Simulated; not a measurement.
**C₂H₅B₃: molecular dynamics (part 1 of 2)**

C₂H₅B₃ (closo-1,5-C2B3), computed with RKS BLYP-d3bjatm/def2-SVP.

The geometry comes from this level: PBE0-D4/def2-SVP. Figures and captions count atoms from 1; the log counts them from 0 in places.

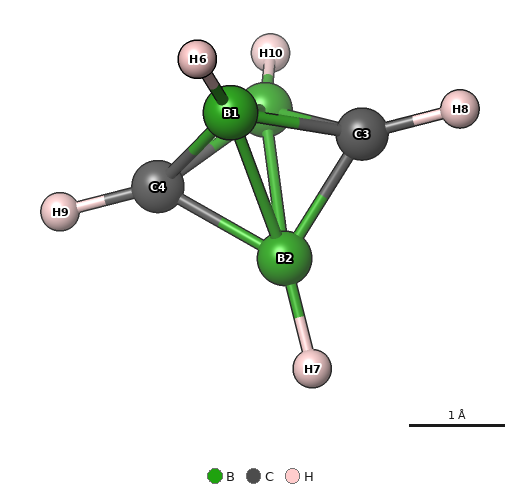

The input geometry (ball-and-stick view, seen at a tilt; atoms are numbered from 1 in the order of the input).

Results in brief:

- outcome: finished
- mean temperature over the second half: 437 K
- trajectory: 30 steps, 15 fs
- ensemble: nvt_langevin
- temperature in the input: 1000 K
- time step: 0.5 fs
- potential energy (last step): −4178.4235 eV
- mean-field energy (last step): −4178.0084 eV
- dispersion energy (last step): −0.4151 eV
- SCF solution under orbital rotations (last step): stable
- largest force (length of the vector) (last step): 2.884 eV/Å
- dipole moment (last step): 0.05 D
- hardware: 2 threads of Arm Neoverse N1, 23 GiB of memory available, shared host
- wall time: 74 s (CPU time 2.4 min)
- peak memory: 0.36 GiB

Notes:

So short a trajectory is not equilibrated. The logged temperature at the start can lie below the typed one, since it is counted over all degrees of freedom. The mean temperature stays far from the 1000 K of the thermostat over the second half: the run isn't equilibrated.

Input:
```yaml
crystal:
  periodic: [false, false, false]
  atoms:
    - {symbol: B, position_ang: [0.124452, 0.672544, 0.815764]}
    - {symbol: B, position_ang: [0.664026, -0.823857, -0.116698]}
    - {symbol: C, position_ang: [0.684191, 0.641112, -0.632916]}
    - {symbol: C, position_ang: [-0.684193, -0.641109, 0.632917]}
    - {symbol: B, position_ang: [-0.788477, 0.151307, -0.699070]}
    - {symbol: H, position_ang: [0.264457, 1.429220, 1.733621]}
    - {symbol: H, position_ang: [1.411138, -1.750789, -0.247999]}
    - {symbol: H, position_ang: [1.340196, 1.255814, -1.239784]}
    - {symbol: H, position_ang: [-1.340196, -1.255808, 1.239791]}
    - {symbol: H, position_ang: [-1.675586, 0.321565, -1.485626]}
basis:
  gaussian: {orbitals: def2-SVP}
hamiltonian: {xc: {name: BLYP}, dispersion: d3bjatm}
md: {timestep: 0.5 fs, n_steps: 30, ensemble: nvt_langevin, temperature: 1000, initial_velocities: maxwell_boltzmann, friction: 0.01, seed: 839}
scf: {omitted_lower_state_checks: [starts]}
```

Run as:
```bash
dft run in.yaml --threads 2 --pin off --events-out ev --progress --plain --max-ram 4352MiB
```

What the program printed:
```
Functional definition: BLYP
  name "BLYP"
  cite "Becke, Phys. Rev. A 38, 3098 (1988) doi:10.1103/PhysRevA.38.3098"
  cite "Lee, Yang & Parr, Phys. Rev. B 37, 785 (1988) doi:10.1103/PhysRevB.37.785"
  parameter beta = 0.0042
  parameter a = 0.04918
  parameter b = 0.132
  parameter c = 0.2533
  parameter d = 0.349
  exchange = b88_x(beta = beta)
  correlation = lyp_c(a = a, b = b, c = c, d = d)
these checks for a lower state are left out or cut short: starts
1068 factors; their error is unknown
mean field evaluation 1: about -4167.2295 eV, gradient 6.3e1 eV
mean field evaluation 2: about -4146.6641 eV, gradient 1.1e2 eV
mean field evaluation 4: about -4178.5407 eV, gradient 1.5e0 eV
mean field evaluation 8: about -4178.5025 eV, gradient 2.6e-2 eV
mean field evaluation 16: about -4178.5025 eV, gradient 2.7e-5 eV
mean field -4178.50246503 eV, -153.5571332993 hartree, gradient 2.7e-5 eV, S^2 0.000000; 0 other end points of the search recorded, 0 dependent functions left out
the calculation of the forces begins
reference -4178.50279136 eV, -153.5571452914 hartree; 16, 16 occupied and 79, 79 virtual orbitals, 1068 factors
md step     0: t =     0.00 fs  T =   900.0 K  F+E_penalty+E_count = -4178.92493904 eV  E_kin = 1.163340 eV  (26 SCF iters)
these checks for a lower state are left out or cut short: starts, cluster_reference, orbital_swaps, neighbouring_geometries, increment
1068 factors; their error is unknown
mean field -4178.45250406 eV, -153.5552972675 hartree, gradient 2.3e-5 eV, S^2 0.000000; 0 other end points of the search recorded, 0 dependent functions left out
the calculation of the forces begins
reference -4178.45283005 eV, -153.5553092472 hartree; 16, 16 occupied and 79, 79 virtual orbitals, 1068 factors
md step     1: t =     0.50 fs  T =   851.5 K  F+E_penalty+E_count = -4178.87562628 eV  E_kin = 1.100702 eV  (29 SCF iters, 3 dispersion substeps)
[... from here on the SCF iterations and repeated set-up lines of each step are left out, up to the last step ...]
md step     2: t =     1.00 fs  T =   725.7 K  F+E_penalty+E_count = -4178.74357491 eV  E_kin = 0.938017 eV  (29 SCF iters, 3 dispersion substeps)
md step     3: t =     1.50 fs  T =   654.3 K  F+E_penalty+E_count = -4178.56408940 eV  E_kin = 0.845812 eV  (30 SCF iters, 3 dispersion substeps)
md step     4: t =     2.00 fs  T =   512.3 K  F+E_penalty+E_count = -4178.40783509 eV  E_kin = 0.662245 eV  (31 SCF iters, 3 dispersion substeps)
md step     5: t =     2.50 fs  T =   458.7 K  F+E_penalty+E_count = -4178.34354223 eV  E_kin = 0.592859 eV  (31 SCF iters, 3 dispersion substeps)
md step     6: t =     3.00 fs  T =   504.3 K  F+E_penalty+E_count = -4178.38445662 eV  E_kin = 0.651842 eV  (32 SCF iters, 3 dispersion substeps)
md step     7: t =     3.50 fs  T =   582.7 K  F+E_penalty+E_count = -4178.47310106 eV  E_kin = 0.753198 eV  (31 SCF iters, 3 dispersion substeps)
md step     8: t =     4.00 fs  T =   626.7 K  F+E_penalty+E_count = -4178.53352441 eV  E_kin = 0.810014 eV  (31 SCF iters, 3 dispersion substeps)
md step     9: t =     4.50 fs  T =   606.5 K  F+E_penalty+E_count = -4178.54231877 eV  E_kin = 0.784026 eV  (31 SCF iters, 3 dispersion substeps)
md step    10: t =     5.00 fs  T =   606.4 K  F+E_penalty+E_count = -4178.49966780 eV  E_kin = 0.783861 eV  (31 SCF iters, 3 dispersion substeps)
md step    11: t =     5.50 fs  T =   561.9 K  F+E_penalty+E_count = -4178.41492848 eV  E_kin = 0.726286 eV  (32 SCF iters, 3 dispersion substeps)
md step    12: t =     6.00 fs  T =   498.1 K  F+E_penalty+E_count = -4178.30720085 eV  E_kin = 0.643785 eV  (32 SCF iters, 3 dispersion substeps)
md step    13: t =     6.50 fs  T =   409.1 K  F+E_penalty+E_count = -4178.19264221 eV  E_kin = 0.528748 eV  (31 SCF iters, 3 dispersion substeps)
md step    14: t =     7.00 fs  T =   322.4 K  F+E_penalty+E_count = -4178.08797800 eV  E_kin = 0.416706 eV  (32 SCF iters, 3 dispersion substeps)
md step    15: t =     7.50 fs  T =   279.5 K  F+E_penalty+E_count = -4178.00546926 eV  E_kin = 0.361310 eV  (33 SCF iters, 3 dispersion substeps)
md step    16: t =     8.00 fs  T =   257.9 K  F+E_penalty+E_count = -4177.95474899 eV  E_kin = 0.333349 eV  (13 SCF iters, 3 dispersion substeps)
md step    17: t =     8.50 fs  T =   253.5 K  F+E_penalty+E_count = -4177.93888461 eV  E_kin = 0.327650 eV  (33 SCF iters, 3 dispersion substeps)
md step    18: t =     9.00 fs  T =   270.7 K  F+E_penalty+E_count = -4177.95600797 eV  E_kin = 0.349886 eV  (33 SCF iters, 3 dispersion substeps)
md step    19: t =     9.50 fs  T =   291.0 K  F+E_penalty+E_count = -4178.01138048 eV  E_kin = 0.376102 eV  (33 SCF iters, 3 dispersion substeps)
md step    20: t =    10.00 fs  T =   386.6 K  F+E_penalty+E_count = -4178.10464161 eV  E_kin = 0.499721 eV  (33 SCF iters, 3 dispersion substeps)
md step    21: t =    10.50 fs  T =   519.4 K  F+E_penalty+E_count = -4178.22107482 eV  E_kin = 0.671415 eV  (33 SCF iters, 3 dispersion substeps)
md step    22: t =    11.00 fs  T =   630.5 K  F+E_penalty+E_count = -4178.32811823 eV  E_kin = 0.815045 eV  (32 SCF iters, 3 dispersion substeps)
md step    23: t =    11.50 fs  T =   657.2 K  F+E_penalty+E_count = -4178.38532419 eV  E_kin = 0.849479 eV  (32 SCF iters, 3 dispersion substeps)
md step    24: t =    12.00 fs  T =   622.8 K  F+E_penalty+E_count = -4178.36745381 eV  E_kin = 0.805049 eV  (13 SCF iters, 3 dispersion substeps)
md step    25: t =    12.50 fs  T =   521.2 K  F+E_penalty+E_count = -4178.27793535 eV  E_kin = 0.673749 eV  (31 SCF iters, 3 dispersion substeps)
md step    26: t =    13.00 fs  T =   423.0 K  F+E_penalty+E_count = -4178.16641951 eV  E_kin = 0.546750 eV  (31 SCF iters, 3 dispersion substeps)
md step    27: t =    13.50 fs  T =   353.5 K  F+E_penalty+E_count = -4178.11770107 eV  E_kin = 0.456981 eV  (32 SCF iters, 3 dispersion substeps)
md step    28: t =    14.00 fs  T =   424.9 K  F+E_penalty+E_count = -4178.17942172 eV  E_kin = 0.549175 eV  (32 SCF iters, 3 dispersion substeps)
md step    29: t =    14.50 fs  T =   508.6 K  F+E_penalty+E_count = -4178.31035170 eV  E_kin = 0.657405 eV  (32 SCF iters, 3 dispersion substeps)
these checks for a lower state are left out or cut short: starts, cluster_reference, orbital_swaps, neighbouring_geometries, increment
1068 factors; their error is unknown
mean field evaluation 224: about -4178.0485 eV, gradient 2.0e0 eV
mean field -4178.00804153 eV, -153.5389635706 hartree, gradient 6.3e-6 eV, S^2 0.000000; 0 other end points of the search recorded, 0 dependent functions left out
the calculation of the forces begins
reference -4178.00837100 eV, -153.5389756783 hartree; 16, 16 occupied and 79, 79 virtual orbitals, 1068 factors
these checks for a lower state are left out or cut short: starts
1068 factors; their error is unknown
mean field -4178.00804153 eV, -153.5389635706 hartree, gradient 2.4e-5 eV, S^2 0.000000; 0 other end points of the search recorded, 0 dependent functions left out
the calculation of the forces begins
reference -4178.00837100 eV, -153.5389756783 hartree; 16, 16 occupied and 79, 79 virtual orbitals, 1068 factors
md step    30: t =    15.00 fs  T =   589.6 K  F+E_penalty+E_count = -4178.42318144 eV  E_kin = 0.762071 eV  (13 SCF iters, 3 dispersion substeps)
```

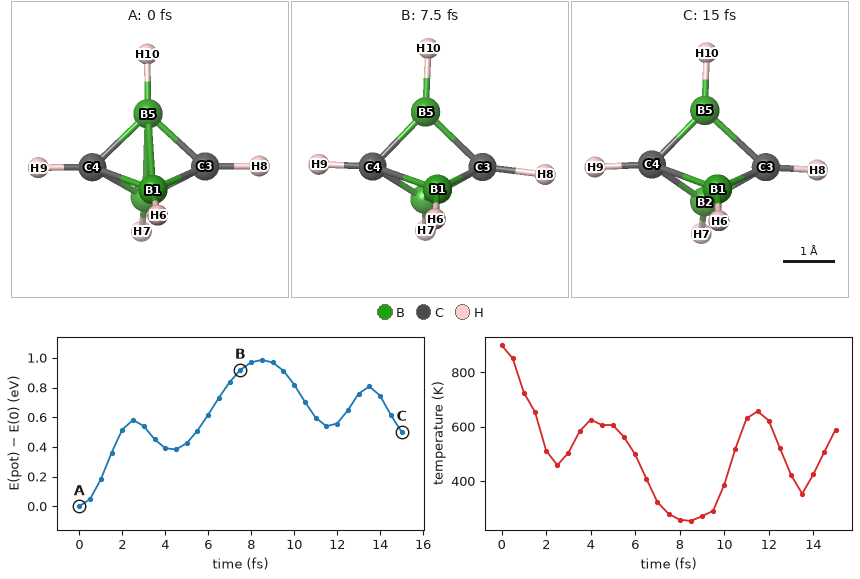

Frames of the molecular dynamics (ball-and-stick, seen at a tilt) above the curves, on which the letters mark them. The trajectory kept here has 31 frames over 15 fs. The temperature starts at 900 K, ranges from 253 to 900 K and averages 437 K over the second half. The potential energy ends 0.502 eV above its first value. After an unweighted best fit of the last frame on the first, the root-mean-square displacement is 0.10 Å.

```
Total energy: -4178.42351091 eV, -153.5542317887 hartree
Atom 0 at     0.193696     0.790207     0.830490 Å, force     0.095908    -1.350123    -0.151627 eV/Å
Atom 1 at     0.687967    -0.868252    -0.055870 Å, force    -1.475918     1.176296    -0.610545 eV/Å
Atom 2 at     0.686288     0.625725    -0.632937 Å, force    -1.600112    -1.164615     2.097629 eV/Å
Atom 3 at    -0.717572    -0.662757     0.623094 Å, force    -0.066821    -0.341140     1.793874 eV/Å
Atom 4 at    -0.923272     0.195154    -0.608194 Å, force     2.385507    -0.437466     0.417146 eV/Å
Atom 5 at     0.450050     1.467664     1.843467 Å, force    -0.385713    -0.420952    -0.817255 eV/Å
Atom 6 at     1.381663    -1.825879    -0.263960 Å, force     0.097927     0.034463     0.103810 eV/Å
Atom 7 at     1.369537     1.121721    -1.243500 Å, force     1.106969     1.194667    -1.325520 eV/Å
Atom 8 at    -1.356711    -1.334794     1.288015 Å, force     0.722559     1.040677    -0.704666 eV/Å
Atom 9 at    -1.787702     0.452189    -1.328750 Å, force    -0.880307     0.268193    -0.802846 eV/Å
Dipole moment:     0.006937     0.003946     0.005331 e Å
Checks for a lower state left out: starts
```

Trajectory as extended XYZ (Å, eV, eV/Å), 31 frames, from step=0 to step=30:
```
10
Properties=species:S:1:pos:R:3:forces:R:3 step=0 time_fs=0.0 energy=-4178.92494 temperature=900.0
B     0.1245    0.6725    0.8158    0.0522   0.2828   0.3431
B     0.6640   -0.8239   -0.1167    0.2793  -0.3464  -0.0490
C     0.6842    0.6411   -0.6329    0.1733   0.1624  -0.1604
C    -0.6842   -0.6411    0.6329   -0.1733  -0.1624   0.1605
B    -0.7885    0.1513   -0.6991   -0.3315   0.0638  -0.2940
H     0.2645    1.4292    1.7336    0.0093   0.0501   0.0607
H     1.4111   -1.7508   -0.2480    0.0494  -0.0613  -0.0087
H     1.3402    1.2558   -1.2398    0.1326   0.1242  -0.1226
H    -1.3402   -1.2558    1.2398   -0.1326  -0.1242   0.1226
H    -1.6756    0.3216   -1.4856   -0.0587   0.0112  -0.0520
10
Properties=species:S:1:pos:R:3:forces:R:3 step=1 time_fs=0.5 energy=-4178.87563 temperature=851.5
B     0.1296    0.6793    0.8147   -0.0446   0.2041   0.4209
B     0.6639   -0.8218   -0.1143    0.2474  -0.3392  -0.1382
C     0.6863    0.6359   -0.6363   -0.8910  -0.5563   0.8086
C    -0.6814   -0.6427    0.6311   -0.4994  -0.2900   0.3768
B    -0.7973    0.1518   -0.6991    0.3522   0.0097   0.1827
H     0.2662    1.4324    1.7486    0.0050  -0.0736  -0.1359
H     1.4069   -1.7437   -0.2585    0.1250  -0.1648   0.0047
H     1.3247    1.2368   -1.2060    1.0926   1.0122  -1.0485
H    -1.3471   -1.2741    1.2296    0.1119   0.1209  -0.0337
H    -1.6649    0.3304   -1.4694   -0.4991   0.0771  -0.4375
10
Properties=species:S:1:pos:R:3:forces:R:3 step=2 time_fs=1.0 energy=-4178.74358 temperature=725.7
B     0.1345    0.6864    0.8136   -0.1311   0.1138   0.4967
B     0.6638   -0.8196   -0.1123    0.2585  -0.3969  -0.2247
C     0.6888    0.6306   -0.6391   -2.0531  -1.3759   1.8023
C    -0.6790   -0.6443    0.6295   -0.8090  -0.4130   0.5827
B    -0.8054    0.1525   -0.6988    1.0475  -0.0697   0.6908
H     0.2697    1.4359    1.7627   -0.0017  -0.1842  -0.3177
H     1.4042   -1.7390   -0.2708    0.1552  -0.2117   0.0273
H     1.3105    1.2202   -1.1752    2.1589   2.0089  -2.0107
H    -1.3538   -1.2916    1.2218    0.3514   0.3644  -0.1865
H    -1.6549    0.3392   -1.4522   -0.9766   0.1643  -0.8602
10
Properties=species:S:1:pos:R:3:forces:R:3 step=3 time_fs=1.5 energy=-4178.56409 temperature=654.3
B     0.1392    0.6940    0.8125   -0.2137   0.0190   0.5881
B     0.6639   -0.8169   -0.1096    0.3049  -0.5215  -0.3121
C     0.6909    0.6253   -0.6410   -3.1060  -2.1080   2.6457
C    -0.6768   -0.6460    0.6279   -1.1031  -0.5296   0.7951
B    -0.8131    0.1533   -0.6976    1.6872  -0.1637   1.1651
H     0.2748    1.4398    1.7763   -0.0119  -0.2862  -0.4918
H     1.4025   -1.7358   -0.2834    0.1509  -0.2129   0.0586
H     1.3006    1.2077   -1.1483    3.1460   2.9433  -2.8489
H    -1.3598   -1.3078    1.2167    0.5785   0.5982  -0.3343
H    -1.6474    0.3470   -1.4359   -1.4327   0.2613  -1.2656
10
Properties=species:S:1:pos:R:3:forces:R:3 step=4 time_fs=2.0 energy=-4178.40783 temperature=512.3
B     0.1438    0.7015    0.8114   -0.2891  -0.0758   0.6851
B     0.6637   -0.8141   -0.1067    0.3785  -0.6912  -0.3954
C     0.6919    0.6196   -0.6422   -3.7471  -2.4610   3.0998
C    -0.6746   -0.6475    0.6259   -1.3804  -0.6312   1.0041
B    -0.8207    0.1542   -0.6958    2.1960  -0.2464   1.5255
H     0.2815    1.4433    1.7891   -0.0258  -0.3757  -0.6517
H     1.4016   -1.7336   -0.2944    0.1270  -0.1887   0.0924
H     1.2981    1.2008   -1.1266    3.7647   3.5309  -3.3289
H    -1.3649   -1.3219    1.2118    0.7657   0.7939  -0.4499
H    -1.6436    0.3541   -1.4231   -1.7894   0.3453  -1.5810
10
Properties=species:S:1:pos:R:3:forces:R:3 step=5 time_fs=2.5 energy=-4178.34354 temperature=458.7
B     0.1482    0.7083    0.8104   -0.3568  -0.1569   0.8018
B     0.6628   -0.8120   -0.1038    0.4920  -0.9086  -0.4731
C     0.6920    0.6132   -0.6427   -3.7011  -2.1658   2.9843
C    -0.6727   -0.6491    0.6241   -1.6263  -0.7020   1.1830
B    -0.8278    0.1554   -0.6934    2.5267  -0.3082   1.7432
H     0.2889    1.4463    1.8017   -0.0420  -0.4601  -0.8075
H     1.4024   -1.7324   -0.3038    0.0750  -0.1337   0.1295
H     1.3046    1.2012   -1.1129    3.7361   3.4952  -3.2693
H    -1.3685   -1.3339    1.2066    0.9005   0.9394  -0.5224
H    -1.6431    0.3615   -1.4148   -2.0041   0.4009  -1.7694
10
Properties=species:S:1:pos:R:3:forces:R:3 step=6 time_fs=3.0 energy=-4178.38446 temperature=504.3
B     0.1526    0.7150    0.8095   -0.4260  -0.2562   0.9071
B     0.6615   -0.8105   -0.1012    0.6428  -1.1814  -0.5386
C     0.6911    0.6060   -0.6425   -2.9191  -1.1704   2.3253
C    -0.6708   -0.6511    0.6222   -1.8203  -0.7281   1.3327
B    -0.8339    0.1564   -0.6902    2.6329  -0.3313   1.7818
H     0.2956    1.4477    1.8134   -0.0540  -0.5194  -0.9349
H     1.4055   -1.7324   -0.3129   -0.0079  -0.0458   0.1731
H     1.3199    1.2104   -1.1078    3.0149   2.7948  -2.6970
H    -1.3708   -1.3426    1.2006    0.9783   1.0227  -0.5480
H    -1.6466    0.3690   -1.4104   -2.0415   0.4152  -1.8014
10
Properties=species:S:1:pos:R:3:forces:R:3 step=7 time_fs=3.5 energy=-4178.47310 temperature=582.7
B     0.1571    0.7217    0.8089   -0.4984  -0.3899   0.9677
B     0.6608   -0.8092   -0.0990    0.7952  -1.4794  -0.5853
C     0.6893    0.5982   -0.6421   -1.7067   0.2385   1.3977
C    -0.6690   -0.6532    0.6203   -1.9445  -0.7041   1.4487
B    -0.8393    0.1568   -0.6859    2.5029  -0.2969   1.6186
H     0.3012    1.4470    1.8228   -0.0579  -0.5399  -1.0153
H     1.4105   -1.7322   -0.3223   -0.1008   0.0482   0.2192
H     1.3411    1.2273   -1.1099    1.8965   1.7126  -1.8723
H    -1.3719   -1.3470    1.1934    0.9952   1.0330  -0.5211
H    -1.6551    0.3780   -1.4094   -1.8814   0.3780  -1.6579
10
Properties=species:S:1:pos:R:3:forces:R:3 step=8 time_fs=4.0 energy=-4178.53352 temperature=626.7
B     0.1619    0.7285    0.8085   -0.5728  -0.5497   0.9748
B     0.6602   -0.8081   -0.0969    0.9190  -1.7471  -0.6258
C     0.6866    0.5905   -0.6421   -0.4757   1.6593   0.5164
C    -0.6675   -0.6549    0.6183   -2.0158  -0.6608   1.5525
B    -0.8443    0.1570   -0.6810    2.2182  -0.2150   1.3202
H     0.3060    1.4443    1.8302   -0.0531  -0.5262  -1.0514
H     1.4144   -1.7313   -0.3323   -0.1719   0.1156   0.2629
H     1.3649    1.2483   -1.1162    0.7709   0.6163  -1.0831
H    -1.3714   -1.3491    1.1862    0.9728   1.0051  -0.4679
H    -1.6678    0.3882   -1.4103   -1.5918   0.3024  -1.3988
10
Properties=species:S:1:pos:R:3:forces:R:3 step=9 time_fs=4.5 energy=-4178.54232 temperature=606.5
B     0.1667    0.7355    0.8083   -0.6425  -0.7412   0.9300
B     0.6600   -0.8073   -0.0945    0.9930  -1.9663  -0.6532
C     0.6838    0.5834   -0.6422    0.5957   2.9081  -0.2140
C    -0.6666   -0.6566    0.6166   -2.0203  -0.5803   1.6190
B    -0.8485    0.1575   -0.6759    1.8417  -0.1126   0.9559
H     0.3111    1.4387    1.8350   -0.0428  -0.4715  -1.0334
H     1.4158   -1.7299   -0.3420   -0.2096   0.1482   0.2988
H     1.3905    1.2701   -1.1242   -0.1956  -0.3283  -0.4353
H    -1.3688   -1.3497    1.1798    0.9080   0.9416  -0.3915
H    -1.6838    0.3992   -1.4122   -1.2276   0.2022  -1.0762
```
